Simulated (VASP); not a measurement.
# A VASP study of Mn2Ga2S5 (PBEsol + U): structure first, properties next, part 2 of 7

Aim: relax Mn2Ga2S5, then compute properties on the relaxed cell. The start is a computed cell from the Materials Project.

VASP 6.6.1; PBEsol, DFT+U (Mn d 3 eV), spin-polarised from a ferromagnetic start; plane waves and PAW (Mn_pv, Ga_d, S).

So far: The structure; Full relaxation (PBEsol + U).

### 2. Full relaxation (PBEsol + U) (continued)

OUTCAR, selected parts (step 2):

```text
ion  position               nearest neighbor table
   1  0.333  0.667  0.402-   7 2.52   7 2.52   7 2.52   5 2.63   5 2.63   5 2.63
   2  0.667  0.333  0.598-   6 2.52   6 2.52   6 2.52   5 2.63   5 2.63   5 2.63
   3  0.333  0.667  0.829-   6 2.23   9 2.38   9 2.38   9 2.38
   4  0.667  0.333  0.171-   7 2.23   8 2.38   8 2.38   8 2.38
   5  0.000  0.000  0.500-   1 2.63   2 2.63   2 2.63   1 2.63   2 2.63   1 2.63
   6  0.333  0.667  0.683-   3 2.23   2 2.52   2 2.52   2 2.52
   7  0.667  0.333  0.317-   4 2.23   1 2.52   1 2.52   1 2.52
   8  0.333  0.667  0.106-   4 2.38   4 2.38   4 2.38
   9  0.667  0.333  0.894-   3 2.38   3 2.38   3 2.38

  LATTYP: Found a hexagonal cell.
 ALAT       =     3.7279544901
 C/A-ratio  =     4.1131017132

 Subroutine GETGRP returns: Found 12 space group operations
 (whereof 12 operations were pure point group operations)

The static configuration has the point symmetry D_3d.

 Found     14 irreducible k-points:

   k-points           NKPTS =     14   k-points in BZ     NKDIM =     14   number of bands    NBANDS=     60

   dimension x,y,z NGX =    24 NGY =   24 NGZ =  100
   dimension x,y,z NGXF=    48 NGYF=   48 NGZF=  200

   ENCUT  =  400.0 eV  29.40 Ry    5.42 a.u.   6.08  6.08 25.00*2*pi/ulx,y,z

   NELECT =      82.0000    total number of electrons

 k-points in reciprocal lattice and weights: Automatic mesh
   0.00000000  0.00000000  0.00000000       0.014
   0.16666667  0.00000000  0.00000000       0.083
   0.33333333 -0.00000000  0.00000000       0.083
   0.50000000 -0.00000000  0.00000000       0.042
   0.16666667  0.16666667  0.00000000       0.083
   0.33333333  0.16666667  0.00000000       0.167
   0.33333333  0.33333333  0.00000000       0.028
   0.00000000  0.00000000  0.50000000       0.014
   0.16666667  0.00000000  0.50000000       0.083
[...]
0.33333333  0.16666667  0.50000000       0.167
   0.33333333  0.33333333  0.50000000       0.028

atom =   1  type =  1  l = 2

 onsite density matrix

spin component  1

  0.9314  0.0000  0.0000  0.0104  0.0000
  0.0000  0.9433  0.0000 -0.0000  0.0104
  0.0000  0.0000  0.9231  0.0000  0.0000
  0.0104 -0.0000  0.0000  0.9433 -0.0000
  0.0000  0.0104  0.0000 -0.0000  0.9314

spin component  2

  0.0463  0.0000  0.0000  0.0384 -0.0000
  0.0000  0.0739  0.0000 -0.0000  0.0384
  0.0000  0.0000  0.0152  0.0000  0.0000
  0.0384 -0.0000  0.0000  0.0739 -0.0000
 -0.0000  0.0384  0.0000 -0.0000  0.0463

 occupancies and eigenvectors

  o =  0.0152  v =  0.0000  0.0000  0.0000  0.0000  0.0000 -0.0000  0.0000  1.0000  0.0000 -0.0000      0.0000  0.0000  0.0000  0.0000  0.0000  0.0000  0.0000  0.0000  0.0000  0.0000
  o =  0.0193  v =  0.0000  0.0000  0.0000  0.0000  0.0000 -0.6834  0.3161 -0.0000  0.4803 -0.4498      0.0000  0.0000  0.0000  0.0000  0.0000  0.0000  0.0000  0.0000  0.0000  0.0000
  o =  0.0193  v =  0.0000  0.0000  0.0000  0.0000  0.0000  0.4498  0.4803  0.0000 -0.3161 -0.6834      0.0000  0.0000  0.0000  0.0000  0.0000  0.0000  0.0000  0.0000  0.0000  0.0000
  o =  0.1009  v =  0.0000  0.0000  0.0000  0.0000  0.0000 -0.4794 -0.4519 -0.0000 -0.6820 -0.3176      0.0000  0.0000  0.0000  0.0000  0.0000  0.0000  0.0000  0.0000  0.0000  0.0000
  o =  0.1009  v =  0.0000  0.0000  0.0000  0.0000  0.0000  0.3176 -0.6820  0.0000  0.4519 -0.4794      0.0000  0.0000  0.0000  0.0000  0.0000  0.0000  0.0000  0.0000  0.0000  0.0000
  o =  0.9231  v = -0.0000  0.0000  1.0000  0.0000 -0.0000  0.0000  0.0000  0.0000  0.0000  0.0000      0.0000  0.0000  0.0000  0.0000  0.0000  0.0000  0.0000  0.0000  0.0000  0.0000
  o =  0.9254  v = -0.7208  0.2774 -0.0000  0.4184 -0.4779  0.0000  0.0000  0.0000  0.0000  0.0000      0.0000  0.0000  0.0000  0.0000  0.0000  0.0000  0.0000  0.0000  0.0000  0.0000
  o =  0.9254  v =  0.4779  0.4184  0.0000 -0.2774 -0.7208  0.0000  0.0000  0.0000  0.0000  0.0000      0.0000  0.0000  0.0000  0.0000  0.0000  0.0000  0.0000  0.0000  0.0000  0.0000
  o =  0.9494  v = -0.4184 -0.4779 -0.0000 -0.7208 -0.2774  0.0000  0.0000  0.0000  0.0000  0.0000      0.0000  0.0000  0.0000  0.0000  0.0000  0.0000  0.0000  0.0000  0.0000  0.0000
  o =  0.9494  v =  0.2774 -0.7208  0.0000  0.4779 -0.4184  0.0000  0.0000  0.0000  0.0000  0.0000      0.0000  0.0000  0.0000  0.0000  0.0000  0.0000  0.0000  0.0000  0.0000  0.0000

atom =   2  type =  1  l = 2

 onsite density matrix

spin component  1

spin component  2

 occupancies and eigenvectors

  o =  0.0152  v =  0.0000  0.0000  0.0000  0.0000  0.0000 -0.0000  0.0000  1.0000  0.0000 -0.0000      0.0000  0.0000  0.0000  0.0000  0.0000  0.0000  0.0000  0.0000  0.0000  0.0000
  o =  0.0193  v =  0.0000  0.0000  0.0000  0.0000  0.0000 -0.6834  0.3161 -0.0000  0.4804 -0.4497      0.0000  0.0000  0.0000  0.0000  0.0000  0.0000  0.0000  0.0000  0.0000  0.0000
  o =  0.0193  v =  0.0000  0.0000  0.0000  0.0000  0.0000  0.4497  0.4804  0.0000 -0.3161 -0.6834      0.0000  0.0000  0.0000  0.0000  0.0000  0.0000  0.0000  0.0000  0.0000  0.0000
  o =  0.1009  v =  0.0000  0.0000  0.0000  0.0000  0.0000 -0.4793 -0.4519 -0.0000 -0.6820 -0.3176      0.0000  0.0000  0.0000  0.0000  0.0000  0.0000  0.0000  0.0000  0.0000  0.0000
  o =  0.1009  v =  0.0000  0.0000  0.0000  0.0000  0.0000  0.3176 -0.6820  0.0000  0.4519 -0.4793      0.0000  0.0000  0.0000  0.0000  0.0000  0.0000  0.0000  0.0000  0.0000  0.0000
  o =  0.9231  v = -0.0000  0.0000  1.0000  0.0000 -0.0000  0.0000  0.0000  0.0000  0.0000  0.0000      0.0000  0.0000  0.0000  0.0000  0.0000  0.0000  0.0000  0.0000  0.0000  0.0000
  o =  0.9254  v = -0.7208  0.2774 -0.0000  0.4184 -0.4779  0.0000  0.0000  0.0000  0.0000  0.0000      0.0000  0.0000  0.0000  0.0000  0.0000  0.0000  0.0000  0.0000  0.0000  0.0000
  o =  0.9254  v =  0.4779  0.4184  0.0000 -0.2774 -0.7208  0.0000  0.0000  0.0000  0.0000  0.0000      0.0000  0.0000  0.0000  0.0000  0.0000  0.0000  0.0000  0.0000  0.0000  0.0000
  o =  0.9494  v = -0.4184 -0.4779 -0.0000 -0.7209 -0.2774  0.0000  0.0000  0.0000  0.0000  0.0000      0.0000  0.0000  0.0000  0.0000  0.0000  0.0000  0.0000  0.0000  0.0000  0.0000
  o =  0.9494  v =  0.2774 -0.7209  0.0000  0.4779 -0.4184  0.0000  0.0000  0.0000  0.0000  0.0000      0.0000  0.0000  0.0000  0.0000  0.0000  0.0000  0.0000  0.0000  0.0000  0.0000

 average (electrostatic) potential at core
       1 -69.3182       2 -69.3182       3 -66.0165       4 -66.0165       5 -85.9951
       6 -86.2613       7 -86.2613       8 -87.4769       9 -87.4769

 E-fermi :   5.3650

 spin component 1
 k-point     1 :       0.0000    0.0000    0.0000
  band No.  band energies     occupation
    ...
     42       3.9254      1.00000
     43       4.5750      1.00000
     44       4.5750      1.00000
     45       5.3013      0.96415
     46       5.3013      0.96415
     47       5.4481      0.00936
     48       5.9419      0.00000
     49       8.1551      0.00000
     50       8.7758      0.00000
     51       9.1016      0.00000
    ...

 k-point     2 :       0.1667    0.0000    0.0000
  band No.  band energies     occupation
    ...
     42       3.6847      1.00000
     43       3.8403      1.00000
     44       4.3366      1.00000
     45       4.3804      1.00000
     46       5.2090      0.99999
     47       6.5802      0.00000
     48       6.8137      0.00000
     49       8.3548      0.00000
     50       8.5987      0.00000
     51       9.2215      0.00000
    ...

 k-point     3 :       0.3333   -0.0000    0.0000
  band No.  band energies     occupation
    ...
     42       2.9650      1.00000
     43       3.2521      1.00000
     44       4.0181      1.00000
     45       4.1503      1.00000
     46       5.1795      1.00000
     47       6.3322      0.00000
     48       6.5612      0.00000
     49       7.4245      0.00000
     50       8.1438      0.00000
     51       8.7240      0.00000
    ...

 k-point     4 :       0.5000   -0.0000    0.0000
  band No.  band energies     occupation
    ...
     42       2.4464      1.00000
     43       2.7593      1.00000
     44       3.8260      1.00000
     45       4.5284      1.00000
     46       5.1925      1.00000
     47       5.9830      0.00000
     48       6.3723      0.00000
     49       6.8391      0.00000
     50       7.5776      0.00000
     51       8.2462      0.00000
    ...

 k-point     5 :       0.1667    0.1667    0.0000
  band No.  band energies     occupation
    ...
     42       3.1084      1.00000
     43       3.1813      1.00000
     44       4.1618      1.00000
     45       4.2264      1.00000
     46       4.6270      1.00000
     47       7.3556      0.00000
     48       7.3987      0.00000
     49       8.2015      0.00000
     50       8.5296      0.00000
     51       8.9525      0.00000
    ...

 k-point     6 :       0.3333    0.1667    0.0000
  band No.  band energies     occupation
    ...
     42       2.3883      1.00000
     43       3.0927      1.00000
     44       3.2533      1.00000
     45       4.2378      1.00000
     46       4.6861      1.00000
     47       7.0066      0.00000
     48       7.4512      0.00000
     49       7.6549      0.00000
     50       7.9966      0.00000
     51       9.0272      0.00000
    ...

  Total        0.0315942      0.0315942     -0.0360736     -0.0000000     -0.0000000     -0.0000000
  in kB        0.2816520      0.2816520     -0.3215842     -0.0000000     -0.0000000     -0.0000000
  external PRESSURE =       0.0805732 kB  Pullay stress =       0.0000000 kB

  energy-cutoff  :      400.00
  volume of cell :      179.72
      direct lattice vectors                 reciprocal lattice vectors
     3.677843948  0.000000000 -0.000000000     0.271898431  0.156980632 -0.000000000
    -1.838921974  3.185106290  0.000000000    -0.000000000  0.313961265 -0.000000000
    -0.000000000  0.000000000 15.342207314     0.000000000  0.000000000  0.065179669

 POSITION                                       TOTAL-FORCE (eV/Angst)
 -----------------------------------------------------------------------------------
     -0.00000      2.12340      6.16120        -0.000000      0.000000      0.000461
      1.83892      1.06170      9.18100         0.000000     -0.000000     -0.000461
     -0.00000      2.12340     12.70686        -0.000000      0.000000      0.009959
      1.83892      1.06170      2.63535         0.000000     -0.000000     -0.009959
     -0.00000      0.00000      7.67110         0.000000     -0.000000      0.000000
     -0.00000      2.12340     10.51769        -0.000000      0.000000      0.004098
      1.83892      1.06170      4.82452         0.000000     -0.000000     -0.004098
     -0.00000      2.12340      1.63026         0.000000     -0.000000     -0.009318
      1.83892      1.06170     13.71195        -0.000000      0.000000      0.009318
 -----------------------------------------------------------------------------------
    total drift:                                0.000000     -0.000000      0.000000

  FREE ENERGIE OF THE ION-ELECTRON SYSTEM (eV)
  ---------------------------------------------------
  free  energy   TOTEN  =       -51.2599063747 eV

  energy  without entropy=      -51.2596318317  energy(sigma->0) =      -51.25976910

 reached required accuracy - stopping structural energy minimisation

 total charge
# of ion       s       p       d       tot
------------------------------------------
    1        0.233   6.195   4.909  11.337
    2        0.233   6.195   4.909  11.337
    3        0.832   0.770  10.057  11.660
    4        0.832   0.770  10.057  11.660
    5        1.319   2.422   0.000   3.741
    6        1.319   2.436   0.000   3.755
    7        1.319   2.436   0.000   3.755
    8        1.337   2.355   0.000   3.692
    9        1.337   2.355   0.000   3.692
--------------------------------------------------
tot          8.762  25.934  29.933  64.629

 magnetization (x)
# of ion       s       p       d       tot
------------------------------------------
    1        0.041   0.037   4.407   4.485
    2        0.041   0.037   4.407   4.485
    3        0.012   0.010   0.004   0.026
    4        0.012   0.010   0.004   0.026
    5        0.021   0.066   0.000   0.087
    6        0.016   0.033   0.000   0.048
    7        0.016   0.033   0.000   0.048
    8        0.001   0.017   0.000   0.018
    9        0.001   0.017   0.000   0.018
--------------------------------------------------
tot          0.161   0.260   8.822   9.243

[... 6 further parts left out ...]
```

CONTCAR:

```
Mn2Ga2S5
   1.00000000000000
     3.6778439483374279    0.0000000000007720   -0.0000000000000000
    -1.8389219742173737    3.1851062904349763    0.0000000000000000
    -0.0000000000000000    0.0000000000000000   15.3422073141899329
  Mn              Ga              S
     2     2     5
Direct
     0.3333333300000021    0.6666666699999979    0.4015852319751019
     0.6666666699999979    0.3333333300000021    0.5984147680248981
     0.3333333300000021    0.6666666699999979    0.8282288097782338
     0.6666666699999979    0.3333333300000021    0.1717711902217663
     0.0000000000000000    0.0000000000000000    0.5000000000000000
     0.3333333300000021    0.6666666699999979    0.6855393776406111
     0.6666666699999979    0.3333333300000021    0.3144606223593889
     0.3333333300000021    0.6666666699999979    0.1062598604270971
     0.6666666699999979    0.3333333300000021    0.8937401395729030
```

The magnetic state follows from one typed start and may not be the lowest. The gap is read on the k-mesh alone, so it is an upper bound where the band edges lie off the mesh. The bonds form layers, held to each other by dispersion, which PBEsol lacks, so the spacing between them is unreliable. Direct gaps are counted within one spin. The valence top and the conduction bottom belong to opposite spins. The PAW data sets were made with PBE, which is usual practice but a small mismatch for other functionals. The run keeps the 12 symmetry operations of its start, so it cannot find a distortion of lower symmetry.

Relaxation path:

```csv
step,energy less that of the first step (eV),largest force (eV/Å),pressure (GPa),volume (Å³)
1,0.0000,0.4229,-2.02,184.55
2,-0.0319,0.1805,1.06,177.74
3,-0.0399,0.1060,-0.01,179.78
4,-0.0399,0.0982,0.11,179.69
5,-0.0449,0.1080,0.15,179.46
6,-0.0465,0.1161,0.21,179.24
7,-0.0478,0.0623,-0.07,179.89
8,-0.0480,0.0446,0.02,179.73
9,-0.0480,0.0444,0.00,179.74
10,-0.0482,0.0257,-0.04,179.82
11,-0.0483,0.0160,-0.09,179.89
12,-0.0483,0.0152,0.06,179.65
13,-0.0483,0.0100,0.01,179.72
```

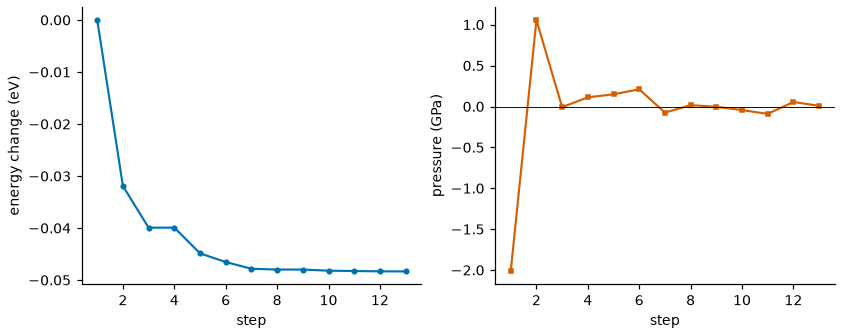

Energy and pressure along the relaxation.

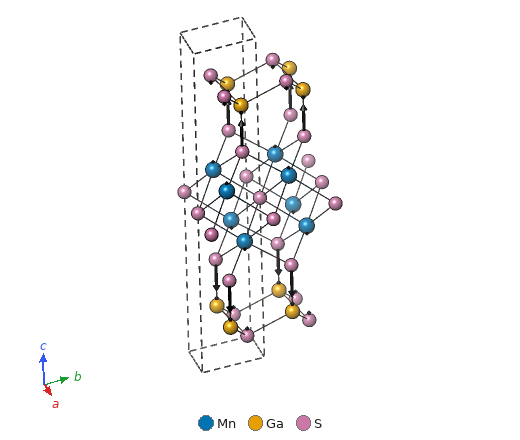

Displacements in the relaxation, exaggerated, measured against the changing cell; the longest in the cell stands for 0.04 Å. 2×2×1 cells are drawn. Some periodic images of atoms are drawn too.

```csv
"conventional cell, symmetrised",before,after,change
a (Å),3.728,3.678,-1.3 %
b (Å),3.728,3.678,-1.3 %
c (Å),15.333,15.342,+0.1 %
volume (Å³/atom),20.51,19.97,-2.6 %
```

The atoms that moved most (Å, as changes of fractional coordinates times the final cell):

```csv
atom,dx,dy,dz,length
S6,0.000,0.000,0.037,0.037
S7,0.000,0.000,-0.037,0.037
Ga4,0.000,0.000,0.006,0.006
Ga3,0.000,0.000,-0.006,0.006
S8,0.000,0.000,0.006,0.006
S9,0.000,0.000,-0.006,0.006
```

The relaxed structure:

```
Mn Ga S
1.0
     3.67784    0.00000    0.00000
    -1.83892    3.18511    0.00000
     0.00000    0.00000   15.34221
Mn Ga S
2 2 5
Direct
  0.33333 0.66667 0.40159
  0.66667 0.33333 0.59841
  0.33333 0.66667 0.82823
  0.66667 0.33333 0.17177
  0.00000 0.00000 0.50000
  0.33333 0.66667 0.68554
  0.66667 0.33333 0.31446
  0.33333 0.66667 0.10626
  0.66667 0.33333 0.89374
```

Numbers from this step:

| Item | Value |
| --- | --- |
| electrons | 82 |
| bands | 60 |
| irreducible k-points | 14 |
| symmetry operations | 12 |
| free energy (TOTEN) | -51.2599 eV |
| energy at zero smearing | -51.2598 eV |
| Fermi energy | 5.365 eV |
| pressure | 0.008057 GPa |
| moment of the cell, from the last line of the log | 9.996 μB |
| metallic | no |
| valence top at k | 0, 0, 0.5 |
| conduction bottom at k | 0, 0, 0 |
| least direct gap on the k-mesh, within one spin | 0.1468 eV |
| SCF cycles over all ionic steps | 102 |
| gap on the k-mesh | 0.1025 eV |

Spin moment in the PAW sphere by atom:

```csv
atom,spin moment in the PAW sphere (μB)
Mn1,4.49
Mn2,4.49
Ga3,0.03
Ga4,0.03
S5,0.09
S6,0.05
S7,0.05
S8,0.02
S9,0.02
```

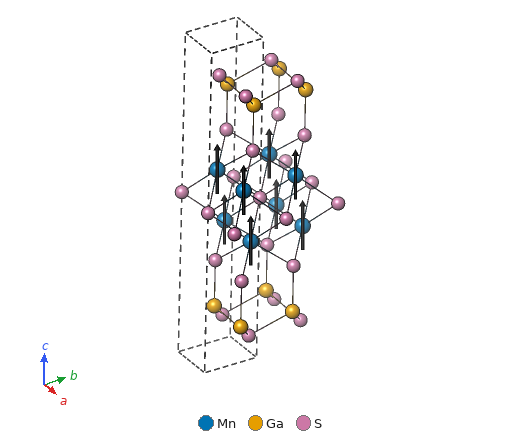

Spin moment in the PAW sphere as arrows, the longest 4.49 μB. Up and down stand for the sign. Arrows give size and sign along the axis of quantisation, drawn up and down the page. 2×2×1 cells are drawn. Some periodic images of atoms are drawn too.

It ends with a largest force of 0.010 eV/Å and a pressure of 0.01 GPa.

Wall times in the study that this comes from, which may hold more runs than are used here (VASP, PBEsol+U, spin-polarised, Mn2Ga2S5, 9 atoms, cutoff 400 eV), all on 8 MPI ranks of AMD EPYC 7R13 (Zen 3), shared host:

| run | k-mesh | runs | wall time |
| --- | --- | --- | --- |
| cell relaxation | 6×6×2 | 2 | 5.1 to 6.1 min each |
| SCF | 6×6×2 | 1 | 40 s |
| SCF and bands | 6×6×2 | 1 | 3.2 min |
| SCF and DOS | 9×9×2 | 1 | 71 s |
| finite displacements | 9×9×2 | 1 | 33 min |

[end of part 2 of 7]

[Lines on the potential files, build, host, timing and source positions are cut from VASP's logs without a mark.]

[Logs are printed without paths, hosts, clocks, repeated set-up lines and the standing remarks that a program may print on its own settings, such as how far it seeks lower states.]

[Hosts, paths, dates, database ids (printed as entryN), source tags and the programs' standing remarks are cut or masked in the printed files.]

[A measured line is paired with the nearest computed mode of its activity, which favours agreement.]

[In band tables of VASP the shares of atoms and orbitals are scaled to a sum of 1 inside the atoms' spheres.]
